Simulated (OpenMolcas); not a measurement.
## Cr⁴⁺: multiconfigurational calculation

Cr⁴⁺, among 8 point charges of −1.6 e at 1.69 Å, cube (Oh), whose field is part of the energies. Computed at this level: state-averaged SS-CASPT2, IPEA shift 0.25, imaginary shift 0.1 hartree, closed shells 3s 3p correlated, active space 2 electrons in the shell 3d, basis ANO-RCC-VDZP, DKH2 scalar Hamiltonian, spin-orbit coupling by RASSI with atomic mean-field integrals (OpenMolcas).

The program's output (extracts):
```
--- CASPT2 ---
Orbital specifications:
      -----------------------

      Symmetry species                           1   2
                                                ag  au
      Frozen orbitals                            2   3
      Inactive orbitals                          1   3
      Active orbitals                            5   0
      Secondary orbitals                         7  13
      Deleted orbitals                           0   0
      Number of basis functions                 15  19
Type of calculation                        SS-CASPT2
      Fock operator                              state-specific
      IPEA shift                                 0.25
      Real shift                                 0.00
      Imaginary shift                            0.10
      The input orbitals will be transformed to quasi-canonical
Reference energy:       -1062.0630193967
      E2 (Non-variational):      -0.2294102703
      Shift correction:          -0.0000634909
      E2 (Variational):          -0.2294737612
      Total energy:           -1062.2924931579
      Residual norm:              0.0000000596
      Reference weight:           0.96469
      Contributions to the CASPT2 correlation energy
      Active & Virtual Only:         -0.0035946036
      One Inactive Excited:          -0.0775517034
      Two Inactive Excited:          -0.1482639633
Reference energy:       -1062.0388397732
      E2 (Non-variational):      -0.2321169740
      Shift correction:          -0.0000674375
      E2 (Variational):          -0.2321844115
      Total energy:           -1062.2710241847
      Residual norm:              0.0000003417
      Reference weight:           0.96357
      Contributions to the CASPT2 correlation energy
      Active & Virtual Only:         -0.0036982679
      One Inactive Excited:          -0.0790002760
      Two Inactive Excited:          -0.1494184301
::    CASPT2 Root  1     Total energy:  -1062.29249316
::    CASPT2 Root  2     Total energy:  -1062.27102418
::    CASPT2 Root  3     Total energy:  -1062.27099065
::    CASPT2 Root  4     Total energy:  -1062.27046314
::    CASPT2 Root  5     Total energy:  -1062.24923984
::    CASPT2 Root  6     Total energy:  -1062.24906582
::    CASPT2 Root  7     Total energy:  -1062.24989252
::    CASPT2 Root  8     Total energy:  -1062.19009875
::    CASPT2 Root  9     Total energy:  -1062.18970443
::    CASPT2 Root 10     Total energy:  -1062.18993264
--- CASPT2 ---
Orbital specifications:
      -----------------------

      Symmetry species                           1   2
                                                ag  au
      Frozen orbitals                            2   3
      Inactive orbitals                          1   3
      Active orbitals                            5   0
      Secondary orbitals                         7  13
      Deleted orbitals                           0   0
      Number of basis functions                 15  19
Type of calculation                        SS-CASPT2
      Fock operator                              state-specific
      IPEA shift                                 0.25
      Real shift                                 0.00
      Imaginary shift                            0.10
      The input orbitals will be transformed to quasi-canonical
Reference energy:       -1061.9818175670
      E2 (Non-variational):      -0.2422256709
      Shift correction:          -0.0000746380
      E2 (Variational):          -0.2423003089
      Total energy:           -1062.2241178759
      Residual norm:              0.0000001036
      Reference weight:           0.96132
      Contributions to the CASPT2 correlation energy
      Active & Virtual Only:         -0.0081681580
      One Inactive Excited:          -0.0788002032
      Two Inactive Excited:          -0.1552573097
Reference energy:       -1061.9818175670
      E2 (Non-variational):      -0.2422783345
      Shift correction:          -0.0000746571
      E2 (Variational):          -0.2423529916
      Total energy:           -1062.2241705586
      Residual norm:              0.0000001036
      Reference weight:           0.96131
      Contributions to the CASPT2 correlation energy
      Active & Virtual Only:         -0.0081681562
      One Inactive Excited:          -0.0788016937
      Two Inactive Excited:          -0.1553084846
::    CASPT2 Root  1     Total energy:  -1062.22411788
::    CASPT2 Root  2     Total energy:  -1062.22417056
::    CASPT2 Root  3     Total energy:  -1062.20227307
::    CASPT2 Root  4     Total energy:  -1062.20281843
::    CASPT2 Root  5     Total energy:  -1062.20273312
::    CASPT2 Root  6     Total energy:  -1062.17853173
::    CASPT2 Root  7     Total energy:  -1062.16452763
::    CASPT2 Root  8     Total energy:  -1062.16674385
::    CASPT2 Root  9     Total energy:  -1062.16670008
::    CASPT2 Root 10     Total energy:  -1062.14892098
::    CASPT2 Root 11     Total energy:  -1062.14890231
::    CASPT2 Root 12     Total energy:  -1062.14670442
::    CASPT2 Root 13     Total energy:  -1062.14617390
::    CASPT2 Root 14     Total energy:  -1062.14622768
::    CASPT2 Root 15     Total energy:  -1062.02029657
```

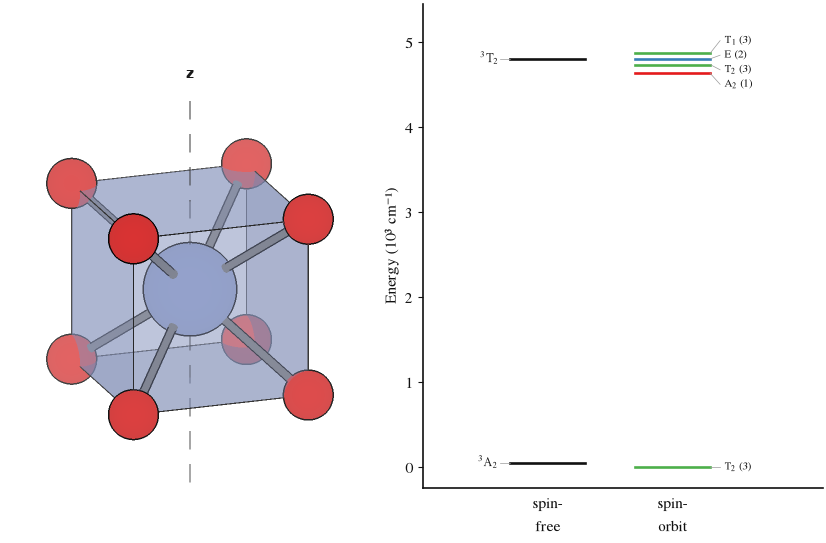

Figure 1. Cr⁴⁺ (3d²) among 8 point charges of −1.6 e at 1.69 Å, arranged as: cube (Oh), with its levels. Labels give the representation in O, Td, D4 or D3 as the site allows (double group for half-integer spin) where it could be assigned and, in brackets, the degeneracy; spin-free states, where drawn, share the zero of the spin-orbit levels. The ground level is T₂, 3-fold degenerate, 100 % from states of spin multiplicity 3. The next level lies at 4,640 cm⁻¹ (A₂). The lowest spin-free state is ³A₂, from the free-ion F term; of the same spin there follows at 4,760 cm⁻¹ (³T₂) above it.

The input:
```
&GATEWAY
Coord
1

Cr 0.0 0.0 0.0
Basis=ANO-RCC-VDZP
Group=XYZ
NoMove
AngMom=0.0 0.0 0.0
AMFI
XField
4 Angstrom 0
0.975722 0.975722 0.975722 -1.600000
0.975722 0.975722 -0.975722 -1.600000
0.975722 -0.975722 0.975722 -1.600000
0.975722 -0.975722 -0.975722 -1.600000
&SEWARD
&RASSCF
FileOrb=start.orb
Symmetry=1
Spin=3
nActEl=2 0 0
Inactive=3 6
Ras2=5 0
CIRoot=10 10 1
SDav=10
CIMx=300
Iter=120 100
PrWF=0.3
OrbListing=Nothing
MaxOrb=0
>>> COPY $Project.JobIph JOB001
&RASSCF
FileOrb=start.orb
Symmetry=1
Spin=1
nActEl=2 0 0
Inactive=3 6
Ras2=5 0
CIRoot=15 15 1
SDav=15
CIMx=300
Iter=120 100
PrWF=0.3
OrbListing=Nothing
MaxOrb=0
>>> COPY $Project.JobIph JOB002
&RASSI
NrOfJobIphs=2 10 15
1 2 3 4 5 6 7 8 9 10
1 2 3 4 5 6 7 8 9 10 11 12 13 14 15
IphNames
JOB001
JOB002
EJob
SpinOrbit
DIPRint=1.0
SOCoupling=1000.0
Subsets=2
Property=9
'ANGMOM' 1 'ANGMOM' 2 'ANGMOM' 3 'MLTPL  1' 1 'MLTPL  1' 2 'MLTPL  1' 3
'AMFI' 1 'AMFI' 2 'AMFI' 3
SOProperty=3
'ANGMOM' 1 'ANGMOM' 2 'ANGMOM' 3
>>> COPY JOB001 $Project.JobIph
&CASPT2
Multistate=10 1 2 3 4 5 6 7 8 9 10
NoMult
Frozen=2 3
IPEA=0.25
Imaginary=0.1
MaxIter=60
WThr=0.0 0.3 0.05
PrWF=0.5
NoMix
>>> COPY JOB002 $Project.JobIph
&CASPT2
Multistate=15 1 2 3 4 5 6 7 8 9 10 11 12 13 14 15
NoMult
Frozen=2 3
IPEA=0.25
Imaginary=0.1
MaxIter=60
WThr=0.0 0.3 0.05
PrWF=0.5
NoMix
```

The file start.orb holds starting orbitals from an earlier step. A driver script formed the levels outside the program, from RASSI's spin-orbit matrix and the CASPT2 energies (for multi-state variants, the effective Hamiltonian), averaged over the components of each term or state. The log and the time are those of the CASPT2 step.

Run as:
```bash
OMP_NUM_THREADS=1 MOLCAS_MEM=1689 MOLCAS_PROJECT=a pymolcas a.inp > a.log  # once for each step of the input, in one work folder
```

Results in brief:

```tsv
quantity	value
outcome	converged; degenerate states are split by up to 486 cm⁻¹
energy of the lowest spin-free term	−1062.29249 hartree
energy of the lowest spin-orbit level	−1062.29274 hartree
CASPT2 correlation energy	−0.2295 hartree
largest spread among components of a term	486.4 cm⁻¹
lowest reference weight	0.954
hardware	1 CPU thread, shared host
wall time	1.8 s
```

Remarks:

The components of ¹T1, which symmetry makes degenerate, are split by 486 cm⁻¹ in CASPT2, and those of 5 more by over 50 cm⁻¹. This is an artefact; the levels of such states rest on averages and are uncertain by about as much. Caveats: point charges lack covalency, field too small at true ligand charges.
